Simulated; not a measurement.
**The first electron to leave As¹¹⁺**

Aim: remove one electron from each of the outer sub-shells of As¹¹⁺ ([Ar] 3d(3/2: 4, 5/2: 0)) in turn, let the ion relax, and find the cheapest removal. The parent's configuration is the lowest that an earlier search found at this level.

Program: a radial shooting solver on a logarithmic mesh, Libxc functionals. Level of theory: Dirac Kohn-Sham, PBE, spin-unpolarised, spherical densities, finite nucleus. These are calculated values, not measurements, unless marked.

### Step 1. The system

```
element            : arsenic (Z = 33)
charge             : +11
electrons          : 22
configuration      : [Ar] 3d(3/2: 4, 5/2: 0)
nuclear rms radius : 4.0968 fm
```

In the logs a row gives level, spin channel, occupation and eigenvalue; Etot, Ekin, Encl (electron-nucleus), Eh (Hartree) and Exc are energies, all in hartree; err is the last residual, it the number of iterations.

A shell typed twice in an input gives the lower j, then the higher j.

### Step 2. The parent, As¹¹⁺

From an earlier run at this level the parent has E = -2209.871535 hartree and these outer levels (eV):

| level | occupation | energy (eV) |
| --- | --- | --- |
| 2s1/2 | 2 | -1795.4 |
| 2p1/2 | 2 | -1637.3 |
| 2p3/2 | 4 | -1600.7 |
| 3s1/2 | 2 | -462.40 |
| 3p1/2 | 2 | -408.56 |
| 3p3/2 | 4 | -402.42 |
| 3d3/2 | 4 | -312.23 |
| 3d5/2 | 0 | -311.14 |

### Step 3. Remove 3d3/2: [Ar] 3d(3/2: 3, 5/2: 0)

The run's settings:

```text
Z 33
configuration [Ar] 3d3 3d0
relativity Dirac
functional pbe,pbe
spin unpolarised
j_filling energy
nucleus finite rms 4.0968 fm
c 137.035999084
```

The program printed:

```text
1s1/2   1   2.0000        -443.55857506
2s1/2   1   2.0000         -67.79085402
2p1/2   1   2.0000         -61.98640842
2p3/2   1   4.0000         -60.64044045
3s1/2   1   2.0000         -18.44155776
3p1/2   1   2.0000         -16.46691798
3p3/2   1   4.0000         -16.23270651
3d3/2   1   3.0000         -12.96138441
3d5/2   1   0.0000         -12.91893592
Etot -2197.6588773087674
Ekin 2249.6117330805982
Encl -5031.3791582358135
Eh 656.3353393353361
Exc -72.22679148888861
err 1.37558105936203e-09
it 14
```

E − E(parent) = 332.32 eV.

### Step 4. Remove 3p3/2: [Ne] 3s2 3p(1/2: 2, 3/2: 3) 3d(3/2: 4, 5/2: 0)

Input: that of step 3 with these lines changed.

```diff
@@ -1,3 +1,3 @@
 Z 33
-configuration [Ar] 3d3 3d0
+configuration [Ne] 3s2 3p2 3p3 3d4 3d0
 relativity Dirac
```

The program printed:

```text
1s1/2   1   2.0000        -443.69889810
2s1/2   1   2.0000         -67.71704969
2p1/2   1   2.0000         -61.93466432
2p3/2   1   4.0000         -60.58578680
3s1/2   1   2.0000         -18.40834013
3p1/2   1   2.0000         -16.43469423
3p3/2   1   3.0000         -16.20130293
3d3/2   1   4.0000         -12.91374598
3d5/2   1   0.0000         -12.87161648
Etot -2194.3794060851033
Ekin 2246.292143069203
Encl -5025.451387160177
Eh 656.9107988570971
Exc -72.13096085122706
err 1.3534468622447852e-09
it 14
```

E − E(parent) = 421.56 eV.

### Step 5. Remove 3p1/2: [Ne] 3s2 3p(1/2: 1, 3/2: 4) 3d(3/2: 4, 5/2: 0)

Input: that of step 4 with these lines changed.

```diff
@@ -1,3 +1,3 @@
 Z 33
-configuration [Ne] 3s2 3p2 3p3 3d4 3d0
+configuration [Ne] 3s2 3p1 3p4 3d4 3d0
 relativity Dirac
```

The program printed:

```text
1s1/2   1   2.0000        -443.72845131
2s1/2   1   2.0000         -67.73480221
2p1/2   1   2.0000         -61.95308519
2p3/2   1   4.0000         -60.60405462
3s1/2   1   2.0000         -18.41615124
3p1/2   1   1.0000         -16.44268012
3p3/2   1   4.0000         -16.20913177
3d3/2   1   4.0000         -12.92238279
3d5/2   1   0.0000         -12.88020572
Etot -2194.1459362540886
Ekin 2245.575182608808
Encl -5024.220653918146
Eh 656.6096738423222
Exc -72.11013878707253
err 1.3543860245387265e-09
it 14
```

E − E(parent) = 427.92 eV.

### Step 6. Remove 3s1/2: [Ne] 3s1 3p6 3d(3/2: 4, 5/2: 0)

Input: that of step 5 with these lines changed.

```diff
@@ -1,3 +1,3 @@
 Z 33
-configuration [Ne] 3s2 3p1 3p4 3d4 3d0
+configuration [Ne] 3s1 3p6 3d4 3d0
 relativity Dirac
```

The program printed:

```text
1s1/2   1   2.0000        -443.66815864
2s1/2   1   2.0000         -67.70585753
2p1/2   1   2.0000         -61.91593117
2p3/2   1   4.0000         -60.56775012
3s1/2   1   1.0000         -18.41063005
3p1/2   1   2.0000         -16.43656756
3p3/2   1   4.0000         -16.20319374
3d3/2   1   4.0000         -12.91744118
3d5/2   1   0.0000         -12.87533841
Etot -2192.172169709829
Ekin 2243.485662848836
Encl -5020.646990509969
Eh 657.0679016260581
Exc -72.07874367475435
err 1.3838522822240345e-09
it 14
```

E − E(parent) = 481.62 eV.

### Step 7. Results

| case | final configuration | Δ-SCF (eV) | −ε of the level emptied (eV) |
| --- | --- | --- | --- |
| remove 3d3/2 | [Ar] 3d(3/2: 3, 5/2: 0) | 332.32 | 312.23 |
| remove 3p3/2 | [Ne] 3s2 3p(1/2: 2, 3/2: 3) 3d(3/2: 4, 5/2: 0) | 421.56 | 402.42 |
| remove 3p1/2 | [Ne] 3s2 3p(1/2: 1, 3/2: 4) 3d(3/2: 4, 5/2: 0) | 427.92 | 408.56 |
| remove 3s1/2 | [Ne] 3s1 3p6 3d(3/2: 4, 5/2: 0) | 481.62 | 462.40 |

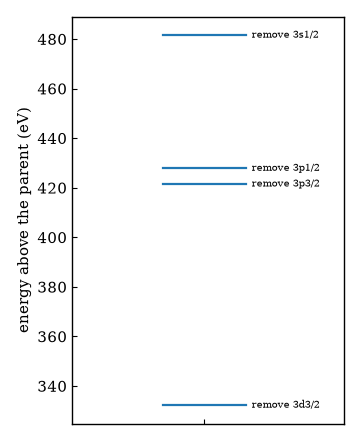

Cost of each removal (blue) and rearrangement (red).

Removal from 3d3/2 costs least (332.32 eV), ahead of 3p3/2 (421.56 eV). 3d3/2 is also the highest occupied level of the parent. NIST lists 333 eV (theoretical), between the same two configurations. Spin polarisation and multiplet splitting are left out, so open shells lie too high by an amount that depends on their filling.

Time and hardware: 5 timed runs behind this took 0.14 to 0.15 s of wall time each (median 0.15 s), on one thread (processor not recorded).
